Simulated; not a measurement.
Molecular dynamics, with input and output: C$_{2}$H$_{9}$BO$_{4}$ (part 1 of 2)

The run: molecular dynamics of C$_{2}$H$_{9}$BO$_{4}$. Method and program: RKS r2SCAN/6-31G*.

The geometry comes from this level: PBE0-D4/def2-TZVP. Figures and captions count atoms from 1; the log counts them from 0 in places.

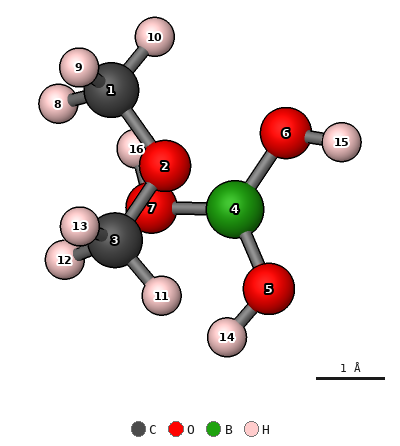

Fig. 1: The starting structure (ball-and-stick view, seen at a tilt; atoms are numbered from 1 in the order of the input). Sticks are drawn by distance; a stretched bond gets none, so the picture shows separate pieces. Bond lengths as drawn: B–O 1.37 Å, C–H 1.09 to 1.10 Å, C–O 1.40 Å and H–O 0.96 Å.

The input:
```yaml
crystal:
  periodic: [false, false, false]
  atoms:
    - {symbol: C, position_ang: [1.112445, 0.441228, 1.368048]}
    - {symbol: O, position_ang: [1.076990, 0.077568, 0.016491]}
    - {symbol: C, position_ang: [1.303217, -1.291490, -0.171649]}
    - {symbol: B, position_ang: [-1.546098, 0.579786, -0.806321]}
    - {symbol: O, position_ang: [-1.338173, -0.046421, -2.004247]}
    - {symbol: O, position_ang: [-1.323260, 1.921729, -0.677202]}
    - {symbol: O, position_ang: [-2.066065, -0.126772, 0.246883]}
    - {symbol: H, position_ang: [0.375061, -0.125689, 1.953960]}
    - {symbol: H, position_ang: [2.106248, 0.268141, 1.804165]}
    - {symbol: H, position_ang: [0.874860, 1.503519, 1.427752]}
    - {symbol: H, position_ang: [1.267884, -1.484854, -1.243943]}
    - {symbol: H, position_ang: [0.533389, -1.894837, 0.329789]}
    - {symbol: H, position_ang: [2.287607, -1.592703, 0.213206]}
    - {symbol: H, position_ang: [-1.567479, -0.976915, -1.963593]}
    - {symbol: H, position_ang: [-0.921980, 2.293769, -1.465218]}
    - {symbol: H, position_ang: [-2.197547, 0.431243, 1.016077]}
basis:
  gaussian: {orbitals: "6-31G*"}
hamiltonian: {xc: {name: r2SCAN}}
md: {timestep: 1 fs, n_steps: 50, ensemble: nve, temperature: 300, initial_velocities: maxwell_boltzmann, seed: 795}
```

Hardware: 4 threads of Intel Xeon, 31 GiB of memory available, shared host.

Launched with:
```bash
dft run in.yaml --threads 4 --pin off --events-out ev --progress --plain --max-ram 11315MiB
```

Log:
```
Functional definition: r2SCAN
  name "r2SCAN"
  cite "Furness, Kaplan, Ning, Perdew & Sun, J. Phys. Chem. Lett. 11, 8208 (2020) doi:10.1021/acs.jpclett.0c02405"
  cite "Furness, Kaplan, Ning, Perdew & Sun, J. Phys. Chem. Lett. 11, 9248 (2020) doi:10.1021/acs.jpclett.0c03077"
  parent r2scan
  parameter k0 = 0.174
  parameter k1 = 0.065
  parameter a1 = 4.9479
  exchange = r2scan_x(k0 = k0, k1 = k1, a1 = a1)
  correlation = r2scan_c
1427 factors; their error is unknown
mean field evaluation 1: about -11069.6601 eV, gradient 8.5e1 eV
mean field evaluation 2: about -11056.9481 eV, gradient 1.2e2 eV
mean field evaluation 4: about -11082.5099 eV, gradient 4.3e0 eV
mean field evaluation 8: about -11082.5449 eV, gradient 7.9e-2 eV
mean field evaluation 16: about -11082.4617 eV, gradient 6.2e-5 eV
mean field -11082.46174323 eV, -407.2729571015 hartree, gradient 6.2e-5 eV, S^2 0.000000; 0 other end points of the search recorded, 0 dependent functions left out
the calculation of the forces begins
reference -11082.46175104 eV, -407.2729573885 hartree; 29, 29 occupied and 94, 94 virtual orbitals, 1427 factors
md step     0: t =     0.00 fs  T =   300.0 K  F+E_penalty+E_count = -11082.46174323 eV  E_kin = 0.542892 eV  conserved = -11081.91885124 eV  (27 SCF iters)
these checks for a lower state are left out or cut short: starts, cluster_reference, orbital_swaps, neighbouring_geometries, increment
1427 factors; their error is unknown
mean field -11082.41730257 eV, -407.2713239372 hartree, gradient 2.7e-5 eV, S^2 0.000000; 0 other end points of the search recorded, 0 dependent functions left out
the calculation of the forces begins
reference -11082.41731038 eV, -407.2713242243 hartree; 29, 29 occupied and 94, 94 virtual orbitals, 1427 factors
md step     1: t =     1.00 fs  T =   277.0 K  F+E_penalty+E_count = -11082.41730257 eV  E_kin = 0.501324 eV  conserved = -11081.91597886 eV  (30 SCF iters)
[... from here on the SCF iterations and repeated set-up lines of each step are left out, up to the last step ...]
md step     2: t =     2.00 fs  T =   233.0 K  F+E_penalty+E_count = -11082.33418225 eV  E_kin = 0.421707 eV  conserved = -11081.91247514 eV  (30 SCF iters)
md step     3: t =     3.00 fs  T =   194.3 K  F+E_penalty+E_count = -11082.26386114 eV  E_kin = 0.351537 eV  conserved = -11081.91232390 eV  (30 SCF iters)
md step     4: t =     4.00 fs  T =   165.1 K  F+E_penalty+E_count = -11082.21201045 eV  E_kin = 0.298862 eV  conserved = -11081.91314869 eV  (30 SCF iters)
md step     5: t =     5.00 fs  T =   140.7 K  F+E_penalty+E_count = -11082.16736720 eV  E_kin = 0.254602 eV  conserved = -11081.91276512 eV  (30 SCF iters)
md step     6: t =     6.00 fs  T =   124.2 K  F+E_penalty+E_count = -11082.13604522 eV  E_kin = 0.224727 eV  conserved = -11081.91131843 eV  (30 SCF iters)
md step     7: t =     7.00 fs  T =   126.4 K  F+E_penalty+E_count = -11082.13955393 eV  E_kin = 0.228699 eV  conserved = -11081.91085514 eV  (30 SCF iters)
md step     8: t =     8.00 fs  T =   150.2 K  F+E_penalty+E_count = -11082.18428859 eV  E_kin = 0.271879 eV  conserved = -11081.91240978 eV  (30 SCF iters)
md step     9: t =     9.00 fs  T =   185.0 K  F+E_penalty+E_count = -11082.24839366 eV  E_kin = 0.334724 eV  conserved = -11081.91366949 eV  (30 SCF iters)
md step    10: t =    10.00 fs  T =   219.5 K  F+E_penalty+E_count = -11082.31168295 eV  E_kin = 0.397295 eV  conserved = -11081.91438768 eV  (30 SCF iters)
md step    11: t =    11.00 fs  T =   245.9 K  F+E_penalty+E_count = -11082.36078871 eV  E_kin = 0.444903 eV  conserved = -11081.91588609 eV  (29 SCF iters)
md step    12: t =    12.00 fs  T =   253.1 K  F+E_penalty+E_count = -11082.37433205 eV  E_kin = 0.458007 eV  conserved = -11081.91632480 eV  (30 SCF iters)
md step    13: t =    13.00 fs  T =   238.4 K  F+E_penalty+E_count = -11082.34607373 eV  E_kin = 0.431394 eV  conserved = -11081.91467961 eV  (29 SCF iters)
md step    14: t =    14.00 fs  T =   214.1 K  F+E_penalty+E_count = -11082.29998084 eV  E_kin = 0.387373 eV  conserved = -11081.91260762 eV  (29 SCF iters)
md step    15: t =    15.00 fs  T =   196.6 K  F+E_penalty+E_count = -11082.26761502 eV  E_kin = 0.355713 eV  conserved = -11081.91190199 eV  (29 SCF iters)
md step    16: t =    16.00 fs  T =   190.6 K  F+E_penalty+E_count = -11082.25856867 eV  E_kin = 0.344926 eV  conserved = -11081.91364231 eV  (29 SCF iters)
md step    17: t =    17.00 fs  T =   183.9 K  F+E_penalty+E_count = -11082.24784758 eV  E_kin = 0.332807 eV  conserved = -11081.91504056 eV  (29 SCF iters)
md step    18: t =    18.00 fs  T =   168.6 K  F+E_penalty+E_count = -11082.21781795 eV  E_kin = 0.305049 eV  conserved = -11081.91276866 eV  (29 SCF iters)
md step    19: t =    19.00 fs  T =   160.7 K  F+E_penalty+E_count = -11082.20115936 eV  E_kin = 0.290742 eV  conserved = -11081.91041771 eV  (30 SCF iters)
md step    20: t =    20.00 fs  T =   175.6 K  F+E_penalty+E_count = -11082.23024604 eV  E_kin = 0.317777 eV  conserved = -11081.91246863 eV  (30 SCF iters)
md step    21: t =    21.00 fs  T =   198.8 K  F+E_penalty+E_count = -11082.27573145 eV  E_kin = 0.359685 eV  conserved = -11081.91604632 eV  (31 SCF iters)
md step    22: t =    22.00 fs  T =   203.8 K  F+E_penalty+E_count = -11082.28518978 eV  E_kin = 0.368729 eV  conserved = -11081.91646042 eV  (31 SCF iters)
md step    23: t =    23.00 fs  T =   186.6 K  F+E_penalty+E_count = -11082.25133224 eV  E_kin = 0.337624 eV  conserved = -11081.91370822 eV  (31 SCF iters)
md step    24: t =    24.00 fs  T =   166.5 K  F+E_penalty+E_count = -11082.21311818 eV  E_kin = 0.301261 eV  conserved = -11081.91185672 eV  (31 SCF iters)
md step    25: t =    25.00 fs  T =   156.9 K  F+E_penalty+E_count = -11082.19707597 eV  E_kin = 0.283938 eV  conserved = -11081.91313825 eV  (32 SCF iters)
md step    26: t =    26.00 fs  T =   151.1 K  F+E_penalty+E_count = -11082.18735452 eV  E_kin = 0.273451 eV  conserved = -11081.91390363 eV  (31 SCF iters)
md step    27: t =    27.00 fs  T =   144.8 K  F+E_penalty+E_count = -11082.17426249 eV  E_kin = 0.262007 eV  conserved = -11081.91225557 eV  (31 SCF iters)
md step    28: t =    28.00 fs  T =   148.1 K  F+E_penalty+E_count = -11082.17971936 eV  E_kin = 0.267982 eV  conserved = -11081.91173704 eV  (31 SCF iters)
md step    29: t =    29.00 fs  T =   165.3 K  F+E_penalty+E_count = -11082.21202298 eV  E_kin = 0.299096 eV  conserved = -11081.91292676 eV  (31 SCF iters)
md step    30: t =    30.00 fs  T =   188.8 K  F+E_penalty+E_count = -11082.25523280 eV  E_kin = 0.341668 eV  conserved = -11081.91356459 eV  (31 SCF iters)
md step    31: t =    31.00 fs  T =   212.4 K  F+E_penalty+E_count = -11082.29825518 eV  E_kin = 0.384371 eV  conserved = -11081.91388402 eV  (31 SCF iters)
md step    32: t =    32.00 fs  T =   232.8 K  F+E_penalty+E_count = -11082.33573730 eV  E_kin = 0.421268 eV  conserved = -11081.91446955 eV  (31 SCF iters)
md step    33: t =    33.00 fs  T =   244.7 K  F+E_penalty+E_count = -11082.35849567 eV  E_kin = 0.442880 eV  conserved = -11081.91561584 eV  (29 SCF iters)
md step    34: t =    34.00 fs  T =   239.2 K  F+E_penalty+E_count = -11082.34920671 eV  E_kin = 0.432900 eV  conserved = -11081.91630622 eV  (29 SCF iters)
md step    35: t =    35.00 fs  T =   213.3 K  F+E_penalty+E_count = -11082.30014274 eV  E_kin = 0.385930 eV  conserved = -11081.91421248 eV  (29 SCF iters)
md step    36: t =    36.00 fs  T =   182.7 K  F+E_penalty+E_count = -11082.24234262 eV  E_kin = 0.330705 eV  conserved = -11081.91163766 eV  (29 SCF iters)
md step    37: t =    37.00 fs  T =   166.0 K  F+E_penalty+E_count = -11082.21263670 eV  E_kin = 0.300486 eV  conserved = -11081.91215074 eV  (29 SCF iters)
md step    38: t =    38.00 fs  T =   161.0 K  F+E_penalty+E_count = -11082.20521906 eV  E_kin = 0.291406 eV  conserved = -11081.91381349 eV  (29 SCF iters)
md step    39: t =    39.00 fs  T =   156.1 K  F+E_penalty+E_count = -11082.19621890 eV  E_kin = 0.282436 eV  conserved = -11081.91378340 eV  (29 SCF iters)
md step    40: t =    40.00 fs  T =   151.6 K  F+E_penalty+E_count = -11082.18638557 eV  E_kin = 0.274385 eV  conserved = -11081.91200017 eV  (30 SCF iters)
md step    41: t =    41.00 fs  T =   160.9 K  F+E_penalty+E_count = -11082.20223657 eV  E_kin = 0.291119 eV  conserved = -11081.91111743 eV  (30 SCF iters)
md step    42: t =    42.00 fs  T =   188.4 K  F+E_penalty+E_count = -11082.25467611 eV  E_kin = 0.340849 eV  conserved = -11081.91382743 eV  (30 SCF iters)
md step    43: t =    43.00 fs  T =   214.4 K  F+E_penalty+E_count = -11082.30464351 eV  E_kin = 0.387981 eV  conserved = -11081.91666218 eV  (29 SCF iters)
md step    44: t =    44.00 fs  T =   219.0 K  F+E_penalty+E_count = -11082.31190177 eV  E_kin = 0.396283 eV  conserved = -11081.91561828 eV  (30 SCF iters)
md step    45: t =    45.00 fs  T =   207.0 K  F+E_penalty+E_count = -11082.28851474 eV  E_kin = 0.374670 eV  conserved = -11081.91384434 eV  (29 SCF iters)
md step    46: t =    46.00 fs  T =   190.8 K  F+E_penalty+E_count = -11082.25919441 eV  E_kin = 0.345250 eV  conserved = -11081.91394490 eV  (29 SCF iters)
md step    47: t =    47.00 fs  T =   171.6 K  F+E_penalty+E_count = -11082.22445408 eV  E_kin = 0.310506 eV  conserved = -11081.91394847 eV  (29 SCF iters)
md step    48: t =    48.00 fs  T =   150.2 K  F+E_penalty+E_count = -11082.18467971 eV  E_kin = 0.271863 eV  conserved = -11081.91281650 eV  (29 SCF iters)
md step    49: t =    49.00 fs  T =   135.6 K  F+E_penalty+E_count = -11082.15689303 eV  E_kin = 0.245378 eV  conserved = -11081.91151530 eV  (29 SCF iters)
these checks for a lower state are left out or cut short: starts, cluster_reference, orbital_swaps, neighbouring_geometries, increment
1427 factors; their error is unknown
mean field -11082.15982761 eV, -407.2618619069 hartree, gradient 2.2e-5 eV, S^2 0.000000; 0 other end points of the search recorded, 0 dependent functions left out
the calculation of the forces begins
reference -11082.15983546 eV, -407.2618621956 hartree; 29, 29 occupied and 94, 94 virtual orbitals, 1427 factors
1427 factors; their error is unknown
mean field evaluation 416: about -11082.2447 eV, gradient 8.3e-2 eV
mean field -11082.15982761 eV, -407.2618619069 hartree, gradient 2.2e-5 eV, S^2 0.000000; 1 other end points of the search recorded, 0 dependent functions left out
the calculation of the forces begins
reference -11082.15983546 eV, -407.2618621956 hartree; 29, 29 occupied and 94, 94 virtual orbitals, 1427 factors
md step    50: t =    50.00 fs  T =   136.9 K  F+E_penalty+E_count = -11082.15982761 eV  E_kin = 0.247786 eV  conserved = -11081.91204164 eV  (29 SCF iters)
```

Time and hardware: the run behind this (16 atoms in its input) took 65 s on 4 threads of Intel Xeon 6975P-C. The machine was shared, and the program was a development build.
